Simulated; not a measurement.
## CaTiO3 (I4/mcm): the dielectric response by several routes

How strongly does CaTiO3 (I4/mcm) screen? Routes: perturbation theory, a sum over states and the RPA step of G0W0.

Program: an electronic-structure code. Level of theory: linear response on LDA, plane waves, PAW. Results are calculated unless marked as measured.

## 1. The starting structure

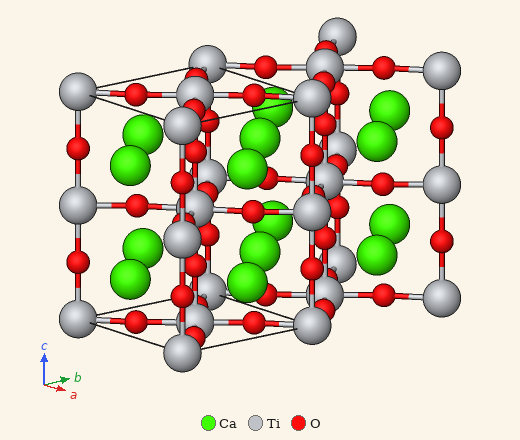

Start, viewed from a free direction; calcium green, titanium light grey, oxygen red. 1×2×1 cells are drawn. This picture shows the conventional cell, with its axes. Some periodic images of atoms are drawn too.

The cell and positions come from the Crystallography Open Database and are kept as given unless a step says otherwise. The default PAW set here is soft_2. Its files were made with PBE.

## 2. Response to a homogeneous field

ε∞ sets how strongly the crystal screens. Perturbation theory gives it with local fields and without a sum over empty bands.

This step: dielectric response by perturbation theory, LDA, plane waves, PAW.

Input file input.yaml:

```yaml
crystal:
  lattice:
    - [-2.7492, 2.7492, 3.8914]
    - [2.7492, -2.7492, 3.8914]
    - [2.7492, 2.7492, -3.8914]
  atoms:
    - { symbol: Ca, position: [0.75, 0.25, 0.5] }
    - { symbol: Ca, position: [0.25, 0.75, 0.5] }
    - { symbol: Ti, position: [0.0, 0.0, 0.0] }
    - { symbol: Ti, position: [0.5, 0.5, 0.0] }
    - { symbol: O, position: [0.25, 0.25, 0.0] }
    - { symbol: O, position: [0.75, 0.75, 0.0] }
    - { symbol: O, position: [0.7284, 0.2284, 0.9568] }
    - { symbol: O, position: [0.2284, 0.2716, 0.5] }
    - { symbol: O, position: [0.2716, 0.7716, 0.0432] }
    - { symbol: O, position: [0.7716, 0.7284, 0.5] }
kpoints:
  mp_grid: { grid: [6, 6, 6] }
hamiltonian:
  xc: lda
scf:
  occupations: { method: fixed }
dielectric: {}
```

Started as:

```
> dft run input.yaml --threads 3 --pin off --max-ram 64512MiB --backend cuda --events-out ev --progress --plain --runs-dir out --devices 1 --max-vram 24GiB  # rebuilt from the run's record
```

Numbers of over 12 decimals in the logs are rounded to 6 here.

Output:

```text
GPUs: using 1 of 1 available (devices: 1).
Engine: dft, x86_64-unknown-linux-gnu
Pseudopotentials: kind: paw
Pseudopotential: Ca, paw, valence charge 10, recommended cutoff 420 eV (normal), Ca.paw
Pseudopotential: Ti, paw, valence charge 12, recommended cutoff 420 eV (normal), Ti.paw
Pseudopotential: O, paw, valence charge 6, recommended cutoff 420 eV (normal), O.paw
Functional definition: SPW92
  exchange = slater_x
  correlation = pw_c
device memory: the entry about to start is reckoned to put 5.6 GiB on a device that reports 66.8 GiB free (of which the cap on the GPU budget leaves the run 24.0 GiB)
GPU FFT provider: cuFFT
GPU libraries: cuBLAS 13.8.2, cuFFT 12.4.0, cuSOLVER 12.3.4
Crystal: 10 atoms, lattice volume = 117.646 Å³
Basis set: ecut = 420 eV, 2277 PW (Γ), exchange–correlation on 80×80×80 points (8 copies of the dense FFT grid, shifted against one another)
Bands: 50, of which v1, the nominal top of the filled ones, is band 40 counted from 1 (39 counted from 0)
Symmetry: 16 space group operations
k-points: 68 of 216 (irreducible under 2 space group operations, time reversal used)
Non-local potential: Ca, projectors of the file, l = 0: 3, l = 1: 2, l = 2: 2
Non-local potential: Ti, projectors of the file, l = 0: 3, l = 1: 2, l = 2: 3, l = 3: 1
Non-local potential: O, projectors of the file, l = 0: 2, l = 1: 2, l = 2: 1
PAW form: soft (Blöchl's): semilocal exchange-correlation on the pseudo side does not see the compensation charge
PAW frozen core: Ca, regenerated for the run's functional, and the local potential with it (the file was generated under x = pbe(κ = 0.804, μ = 0.219515), c = pbe(β = 0.066725))
PAW frozen core: Ti, regenerated for the run's functional, and the local potential with it (the file was generated under x = pbe(κ = 0.804, μ = 0.219515), c = pbe(β = 0.066725))
PAW frozen core: O, regenerated for the run's functional, and the local potential with it (the file was generated under x = pbe(κ = 0.804, μ = 0.219515), c = pbe(β = 0.066725))
PAW one-centre angular grid: Ca, 110 points (default); XC on 64 Gauss nodes
PAW one-centre angular grid: Ti, 590 points (default); XC on 64 Gauss nodes
PAW one-centre angular grid: O, 110 points (default); XC on 64 Gauss nodes
Initial density: superposition of atomic densities (neutral atoms: chi_scale 0, normalization atom), corrected by the library's trained network
Initial wavefunctions: pseudopotential atomic-orbital guess
GPU buffer pool allocated for 64000 grid points (all kernels)
GPU transforms: local potential and band sums: pruned to the plane-wave sphere, on 40×40×40
Functional: x = slater, c = lda
SCF iter   1: F=—  HF=-11794.521435 eV  |F-HF|=—  |Δ(HF+E_count)|=         —  Δρ=2.02e-2  dr2=4.63e-1  ethr=1.77e-3  ⟨swp⟩=4.1  Hψ=12525  notcnv=0  defer=391
preconditioner: auto → Resta (q_TF=auto, 2.558 Å⁻¹)  ε∞=5.2  [insulator: Δε(μ)=1.600 eV  Ē_g=12.888 eV  n_scr=26 (ndim 8)  ℏωp=26.5 eV  f_vac=0.001  ε∞_Penn≈5.2]
SCF iter   2: F=—  HF=-11794.443787 eV  |F-HF|=—  |Δ(HF+E_count)|=   7.76e-2  Δρ=1.06e-2  dr2=1.04e-1  ethr=5.79e-4  ⟨swp⟩=2.1  Hψ=5550  notcnv=0  defer=449
SCF iter   3: F=—  HF=-11794.423128 eV  |F-HF|=—  |Δ(HF+E_count)|=   2.07e-2  Δρ=3.06e-3  dr2=8.08e-3  ethr=1.30e-4  ⟨swp⟩=2.6  Hψ=4628  notcnv=0  defer=522
SCF iter   4: F=—  HF=-11794.420980 eV  |F-HF|=—  |Δ(HF+E_count)|=   2.15e-3  Δρ=7.61e-4  dr2=4.85e-4  ethr=1.01e-5  ⟨swp⟩=2.5  Hψ=5157  notcnv=0  defer=525
SCF iter   5: F=—  HF=-11794.420641 eV  |F-HF|=—  |Δ(HF+E_count)|=   3.39e-4  Δρ=1.04e-4  dr2=1.20e-5  ethr=6.06e-7  ⟨swp⟩=2.4  Hψ=5271  notcnv=0  defer=379
SCF iter   6: F=—  HF=-11794.420668 eV  |F-HF|=—  |Δ(HF+E_count)|=   2.70e-5  Δρ=5.48e-5  dr2=2.93e-6  ethr=1.50e-8  ⟨swp⟩=2.0  Hψ=4622  notcnv=0  defer=276
SCF iter   7: F=—  HF=-11794.420668 eV  |F-HF|=—  |Δ(HF+E_count)|=   1.96e-7  Δρ=3.46e-5  dr2=1.19e-6  ethr=3.67e-9  ⟨swp⟩=2.0  Hψ=4760  notcnv=0  defer=276
SCF iter   8: F=—  HF=-11794.420668 eV  |F-HF|=—  |Δ(HF+E_count)|=   2.14e-7  Δρ=8.00e-6  dr2=6.78e-8  ethr=1.48e-9  ⟨swp⟩=2.0  Hψ=4359  notcnv=0  defer=276
SCF iter   9: F=—  HF=-11794.420668 eV  |F-HF|=—  |Δ(HF+E_count)|=   7.92e-9  Δρ=1.32e-6  dr2=1.80e-9  ethr=8.48e-11  ⟨swp⟩=2.0  Hψ=4519  notcnv=0  defer=276
SCF iter  10: F=-11794.420668 eV  HF=-11794.420668 eV  |F-HF|=1.09e-11  |Δ(HF+E_count)|=  7.28e-11  Δρ=1.41e-7  dr2=2.30e-11  ethr=1.00e-12  ⟨swp⟩=13.9  Hψ=16922  notcnv=0
SCF 1 converged in 10 iterations: F = -11794.420668 eV  dr2 = 2.30e-11
  greatest PAW one-centre occupation: 0.999 electrons in one spin orbital (limit 2), on the Ti atom at site 3 (counted from 0), in its partial waves of l = 0
the response reads at least the filled bands of the reference SCF and the lowest empty band at each k-point, and that SCF's band table does not vouch for those bands. The notice of the band table in this run's record says why
device memory: the entry about to start is reckoned to put 0.8 GiB on a device that reports 66.7 GiB free (of which the cap on the GPU budget leaves the run 23.9 GiB)
NSCF: frozen V_eff on 1 k-points
device memory: the entry about to start is reckoned to put 0.8 GiB on a device that reports 66.7 GiB free (of which the cap on the GPU budget leaves the run 23.9 GiB)
NSCF: frozen V_eff on 1 k-points
device memory: the entry about to start is reckoned to put 0.8 GiB on a device that reports 66.7 GiB free (of which the cap on the GPU budget leaves the run 23.9 GiB)
NSCF: frozen V_eff on 1 k-points
device memory: the entry about to start is reckoned to put 0.1 GiB (of the 0.2 GiB reckoned in all, the device holds 0.1 GiB already) on a device that reports 66.9 GiB free (of which the cap on the GPU budget leaves the run 23.9 GiB)
device memory: the entry about to start is reckoned to put 2.4 GiB (of the 2.5 GiB reckoned in all, the device holds 0.1 GiB already) on a device that reports 66.9 GiB free (of which the cap on the GPU budget leaves the run 23.9 GiB)
DFPT response loops at Γ: preconditioner auto → Resta (q_TF=auto, 2.558 Å⁻¹)  ε∞=5.7 (no band partly filled); β = 1.00, the filter's whole step (`scf.mixing.beta` (0.50) is not read by the response loops at its default; to damp them type it under 1.00, their step now; it binds the ground state too); Broyden in place of MSR1
── the response to a field inside a basis, on 6×6×6 k-points: an SCF that follows is theirs, and a resumed run solves both again ──
device memory: the entry about to start is reckoned to put 0.4 GiB on a device that reports 69.0 GiB free (of which the cap on the GPU budget leaves the run 23.9 GiB)
GPU FFT provider: cuFFT
GPU libraries: cuBLAS 13.8.2, cuFFT 12.4.0, cuSOLVER 12.3.4
Bands: 41, of which v1, the nominal top of the filled ones, is band 40 counted from 1 (39 counted from 0)
k-points: 28 of 216
Initial density: handed on by an earlier stage of this run
Initial wavefunctions: pseudopotential atomic-orbital guess (no wavefunctions were taken with the density)
GPU buffer pool allocated for 64000 grid points (all kernels)
GPU transforms: band sums: pruned to the plane-wave sphere, on 40×40×40
Eigensolver: Dense (28 Hₖ)
SCF iter   1: F=—  HF=-11794.266916 eV  |F-HF|=—  |Δ(HF+E_count)|=         —  Δρ=5.33e-4  dr2=9.71e-5  ethr=1.00e-1
preconditioner: auto → Resta (q_TF=auto, 2.558 Å⁻¹)  ε∞=6.6  [insulator: Δε(μ)=1.920 eV  Ē_g=11.251 eV  n_scr=26 (ndim 8)  ℏωp=26.5 eV  f_vac=0.000  ε∞_Penn≈6.6]
SCF iter   2: F=—  HF=-11794.266927 eV  |F-HF|=—  |Δ(HF+E_count)|=   1.04e-5  Δρ=2.62e-4  dr2=3.78e-5  ethr=1.21e-7
SCF iter   3: F=—  HF=-11794.266933 eV  |F-HF|=—  |Δ(HF+E_count)|=   6.49e-6  Δρ=1.39e-4  dr2=1.06e-5  ethr=4.73e-8
SCF iter   4: F=—  HF=-11794.266934 eV  |F-HF|=—  |Δ(HF+E_count)|=   3.60e-7  Δρ=2.27e-5  dr2=4.96e-7  ethr=1.32e-8
SCF iter   5: F=-11794.266934 eV  HF=-11794.266934 eV  |F-HF|=2.29e-8  |Δ(HF+E_count)|=   8.03e-9  Δρ=6.19e-6  dr2=5.19e-8  ethr=6.20e-10
SCF 1 converged in 5 iterations: F = -11794.266934 eV  dr2 = 5.19e-8
device memory: the entry about to start is reckoned to put 0.1 GiB (of the 0.2 GiB reckoned in all, the device holds 0.1 GiB already) on a device that reports 68.9 GiB free (of which the cap on the GPU budget leaves the run 23.8 GiB)
device memory: the entry about to start is reckoned to put 2.4 GiB on a device that reports 68.8 GiB free (of which the cap on the GPU budget leaves the run 23.7 GiB)
DFPT response loops at Γ: preconditioner auto → Resta (q_TF=auto, 2.558 Å⁻¹)  ε∞=5.6 (no band partly filled); β = 1.00, the filter's whole step (`scf.mixing.beta` (0.50) is not read by the response loops at its default; to damp them type it under 1.00, their step now; it binds the ground state too); Broyden in place of MSR1
SCF converged after 10 iterations
Free energy (F): -11794.420668 eV
Harris-Foulkes:  -11794.420668 eV  (|F-HF|=1.09e-11)
Internal energy: -11794.420668 eV  (E = F + TS)
E sigma→0 (E₀):  -11794.420668 eV
Fermi energy:    8.579663 eV
--- Per-component energies (eV) ---
  E_band       = -601.725039
  E_kinetic    = 2141.708599
  E_local      = -4965.302718  (includes V_loc(G=0)·N_el)
  E_nonlocal   = 443.410980
  E_hartree    = 1806.021715
  E_xc         = -902.943196
  E_vxc        = -1148.162203  (∫ρ·V_xc dr)
  E_paw        = -4506.202268  (= ΣΔE_a)
  E_vpaw       = -685.438350  (= ΣTr[D̂ρ^β])
  E_aug_tail   = 0.015250  (compensation charges beyond the density's cutoff)
  E_ewald      = -5812.928791
  E_core_change = 1.799761  (= ΣΔE_core)
  E_smearing   = -0.000000  (= −TS)
  E_closure    = -0.000000  (closes the sum)
  Σ components = -11794.420668   (vs F -11794.420668, Δ=0.00e0)
--- Band table (eV; the first three rows and the last of 68) ---
  k-point 0: bands = [... 36 lower, 8.1743, 8.4543, 8.5797, 8.5797, 10.4428, 10.4428, 10.4489, 12.6994, ... 6 higher]
  k-point 1: bands = [... 36 lower, 8.0375, 8.2259, 8.2625, 8.5790, 10.4754, 11.0031, 11.0245, 12.6788, ... 6 higher]
  k-point 2: bands = [... 36 lower, 7.4911, 7.9153, 7.9230, 8.5461, 10.5509, 11.9227, 11.9406, 12.4189, ... 6 higher]
  k-point 67: bands = [... 36 lower, 6.8804, 7.9201, 7.9201, 8.4649, 10.6221, 12.2837, 12.2837, 12.4762, ... 6 higher]
--- Dielectric response (ions clamped): 3 representative field directions + reference, inside a basis on a mesh of 216 k-points (Σ response iterations 18) ---
  ε∞ (high-frequency dielectric tensor):
        6.390676     0.000000     0.000000
        0.000000     6.390676     0.000000
        0.000000     0.000000     6.438170
  Born effective charges Z* (e; rows j = field, columns β = displacement):
    site 0:
         2.54261    0.00000    0.00000
        -0.00000    2.54261   -0.00000
        -0.00000   -0.00000    2.58234
    site 1:
         2.54261    0.00000    0.00000
        -0.00000    2.54261   -0.00000
        -0.00000   -0.00000    2.58234
    site 2:
         7.25399   -0.28841    0.00000
         0.28841    7.25399   -0.00000
        -0.00000    0.00000    7.32865
    site 3:
         7.25399    0.28841    0.00000
        -0.28841    7.25399    0.00000
         0.00000   -0.00000    7.32865
    site 4:
        -2.00365    0.00000    0.00000
        -0.00000   -2.00365   -0.00000
         0.00000    0.00000   -5.83707
    site 5:
        -2.00365    0.00000    0.00000
        -0.00000   -2.00365    0.00000
         0.00000    0.00000   -5.83707
    site 6:
        -3.89647    1.88092   -0.00000
         1.88092   -3.89647    0.00000
         0.00000   -0.00000   -2.03696
    site 7:
        -3.89647   -1.88092    0.00000
        -1.88092   -3.89647    0.00000
        -0.00000    0.00000   -2.03696
    site 8:
        -3.89647    1.88092    0.00000
         1.88092   -3.89647    0.00000
        -0.00000   -0.00000   -2.03696
    site 9:
        -3.89647   -1.88092   -0.00000
        -1.88092   -3.89647   -0.00000
        -0.00000   -0.00000   -2.03696
  Z* charge neutrality: 6.914e-3 e pre-enforcement
  solved inside a basis spanned on kpoints, on 6×6×6 k-points, its susceptibility summed on 8×8×10: ε∞ is read to err by 3.0e-2, Z* by 5.0e-2 e (field_mesh: kpoints solves on kpoints); Z* is corrected for what the basis lacks
```

Elapsed: 36 s, on 1 × NVIDIA H100 80GB HBM3 (shared by 3 runs) with 3 threads of AMD EPYC 7R13 (Zen 3), shared host; peak memory 2.4 GiB.

This step gave:

```
stated error of ε∞ : 0.03
```

One over ε∞ averages 0.16, under the quarter of exact exchange in PBE0, which by this rule of thumb may open the gap too far.

High-frequency dielectric tensor:

```
6.39 0.00 0.00
0.00 6.39 0.00
0.00 0.00 6.44
```

Born effective charge (e), principal values of the symmetric part by kind of site:

| atom | atoms with these values | low | middle | high | mean |
| --- | --- | --- | --- | --- | --- |
| Ca1 | 2 | 2.54 | 2.54 | 2.58 | 2.56 |
| Ti3 | 2 | 7.25 | 7.25 | 7.33 | 7.28 |
| O5 | 2 | -5.84 | -2.00 | -2.00 | -3.28 |
| O7 | 4 | -5.78 | -2.04 | -2.02 | -3.28 |

In full for O5:

```
-2.00  0.00  0.00
 0.00 -2.00  0.00
 0.00  0.00 -5.84
```

## 3. Independent-particle spectrum

The independent-particle spectrum shows where the oscillator strength lies, before excitons and local fields.

This step: independent-particle optics on LDA, plane waves, PAW.

input.yaml, as its differences from that of step 2:

```diff
@@ -22,2 +22,4 @@
   occupations: { method: fixed }
-dielectric: {}
+  n_extra_bands: 80
+output:
+  optics: { e_range: [0, 25], de: 0.1, sigma: 0.2 }
```

Output:

```text
[...]
GPUs: using 1 of 1 available (devices: 1).
[...]
GPU FFT provider: cuFFT
GPU libraries: cuBLAS 13.8.2, cuFFT 12.4.0, cuSOLVER 12.3.4
Crystal: 10 atoms, lattice volume = 117.646 Å³
Basis set: ecut = 420 eV, 2277 PW (Γ)
Bands: 120, of which v1, the nominal top of the filled ones, is band 40 counted from 1 (39 counted from 0)
Symmetry: 16 space group operations
[...]
k-points: 30 of 216
[...]
GPU buffer pool allocated for 64000 grid points (all kernels)
[...]
SCF iter   1: F=—  HF=-11794.520855 eV  |F-HF|=—  |Δ(HF+E_count)|=         —  Δρ=2.02e-2  dr2=4.63e-1  ethr=1.77e-3  ⟨swp⟩=4.0  Hψ=13518  notcnv=0  defer=2224
[...]
SCF iter  11: F=-11794.420664 eV  HF=-11794.420664 eV  |F-HF|=0.00e0  |Δ(HF+E_count)|=  7.28e-12  Δρ=9.34e-9  dr2=6.53e-14  ethr=1.00e-12  ⟨swp⟩=12.1  Hψ=27384  notcnv=0
SCF 1 converged in 11 iterations: F = -11794.420664 eV  dr2 = 6.53e-14
[...]
Optics k sum: 0 of 30 k-points
Optics k sum: 2 of 30 k-points
[...]
Optics k sum: 30 of 30 k-points
[...]
SCF converged after 11 iterations
Free energy (F): -11794.420664 eV
[...]
Internal energy: -11794.420664 eV  (E = F + TS)
E sigma→0 (E₀):  -11794.420664 eV
Fermi energy:    8.579663 eV
[...]
--- Band table (eV; the first three rows and the last of 30) ---
  k-point 0: bands = [... 36 lower, 8.1743, 8.4543, 8.5797, 8.5797, 10.4428, 10.4428, 10.4489, 12.6994, ... 76 higher]
  k-point 1: bands = [... 36 lower, 8.0375, 8.2259, 8.2625, 8.5790, 10.4754, 11.0031, 11.0245, 12.6788, ... 76 higher]
  k-point 2: bands = [... 36 lower, 7.4911, 7.9153, 7.9230, 8.5461, 10.5509, 11.9227, 11.9406, 12.4189, ... 76 higher]
  k-point 29: bands = [... 36 lower, 6.8804, 7.9201, 7.9201, 8.4649, 10.6221, 12.2837, 12.2837, 12.4762, ... 76 higher]
```

Wall time 24 s (1 × NVIDIA H100 80GB HBM3 (shared by 3 runs) with 3 threads); peak memory 2.4 GiB; 49 s of CPU time.

Numbers from this step:

```yaml
eps_infinity_without_local_fields_xx_yy_zz: 6.586, 6.586, 6.633
electrons_in_the_f_sum_xx_yy_zz: 50.69, 50.69, 50.77
bands_in_the_explicit_sum_the_static_value_is_completed_to_all_bands: 120
```

The sum gives ε∞ = 6.59 and 6.63 without local fields.

Independent particles, no local fields, Gaussian width 0.2 eV. The ε₂ by photon energy; read off at these points:

| photon energy (eV) | xx=yy | zz |
| --- | --- | --- |
| 1.0 | 0 | 0 |
| 2.0 | 0.0323 | 0.0763 |
| 3.0 | 4.09 | 4.14 |
| 4.0 | 7.98 | 7.99 |
| 4.3 | 9.86 | 10.2 |
| 5.0 | 4.53 | 4.29 |
| 6.0 | 4.34 | 4.67 |
| 6.8 | 6.60 | 6.60 |
| 7.0 | 6.55 | 6.36 |
| 8.0 | 4.91 | 5.09 |
| 9.0 | 2.62 | 2.53 |
| 10.0 | 3.09 | 3.12 |
| 11.0 | 1.21 | 1.26 |
| 12.0 | 0.836 | 0.910 |
| 13.0 | 1.40 | 1.32 |
| 14.0 | 0.543 | 0.508 |
| 15.0 | 0.700 | 0.598 |
| 16.0 | 1.50 | 1.44 |
| 17.0 | 1.24 | 1.15 |
| 18.0 | 1.31 | 1.39 |
| 19.0 | 1.56 | 1.58 |
| 19.7 | 2.40 | 2.38 |
| 20.0 | 2.05 | 1.92 |
| 21.0 | 1.07 | 0.947 |
| 22.0 | 0.818 | 1.000 |
| 23.0 | 0.789 | 0.761 |
| 24.0 | 0.813 | 0.783 |
| 25.0 | 0.712 | 0.729 |

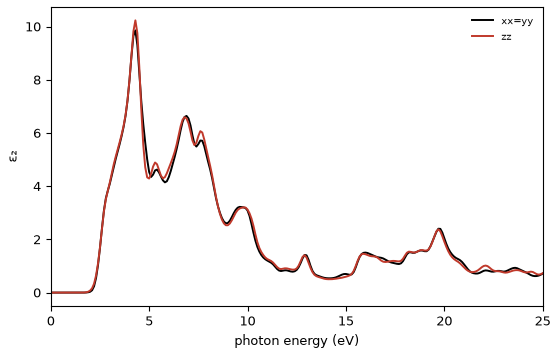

ε₂, plotted against photon energy.

The loss function has structure finer than the step of the table below, so its rows give means over 1 eV, whole bins alone (the curve runs from 0 to 25 eV). Peaks (eV: height): xx=yy 11.6: 1.20, 13.3: 1.09, 21.3: 1.04; zz 11.7: 1.11, 13.3: 1.18, 21.1: 0.951.

Independent particles, no local fields, Gaussian width 0.2 eV. The loss function by photon energy; means over each step:

| photon energy (eV) | xx=yy | zz |
| --- | --- | --- |
| 1 | 0 | 0 |
| 2 | 0.00298 | 0.00348 |
| 3 | 0.0384 | 0.0382 |
| 4 | 0.0711 | 0.0704 |
| 5 | 0.160 | 0.159 |
| 6 | 0.143 | 0.139 |
| 7 | 0.150 | 0.151 |
| 8 | 0.207 | 0.198 |
| 9 | 0.346 | 0.353 |
| 10 | 0.328 | 0.324 |
| 11 | 0.741 | 0.687 |
| 12 | 0.981 | 0.972 |
| 13 | 0.749 | 0.828 |
| 14 | 0.563 | 0.605 |
| 15 | 0.275 | 0.258 |
| 16 | 0.336 | 0.342 |
| 17 | 0.429 | 0.410 |
| 18 | 0.346 | 0.355 |
| 19 | 0.361 | 0.372 |
| 20 | 0.501 | 0.533 |
| 21 | 0.885 | 0.859 |
| 22 | 0.677 | 0.646 |
| 23 | 0.518 | 0.566 |
| 24 | 0.474 | 0.443 |

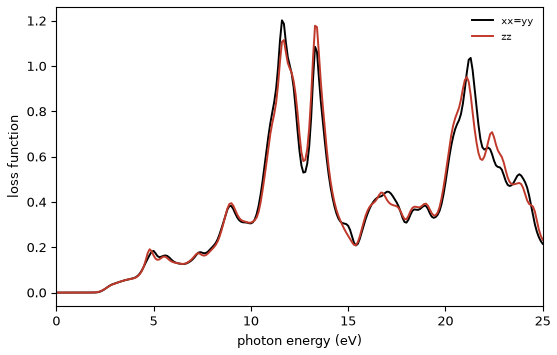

Loss function, plotted against photon energy.

(Part 1 of 2 ends here.)

[Paths, hosts, dates, memory and timing lines, banners, echoed tables and standing remarks are left out of the program output.]

[Logs are printed without paths, hosts, clocks, repeated set-up lines and the standing remarks that a program may print on its own settings, such as how far it seeks lower states.]

[Runs of the session that timed out or met a known fault of the program may be left out.]

[Cells called generated may have been cut or substituted from an entry of the Crystallography Open Database or the Materials Project.]

[Hosts, paths, dates, database ids (printed as entryN), source tags and the programs' standing remarks are cut or masked in the printed files.]
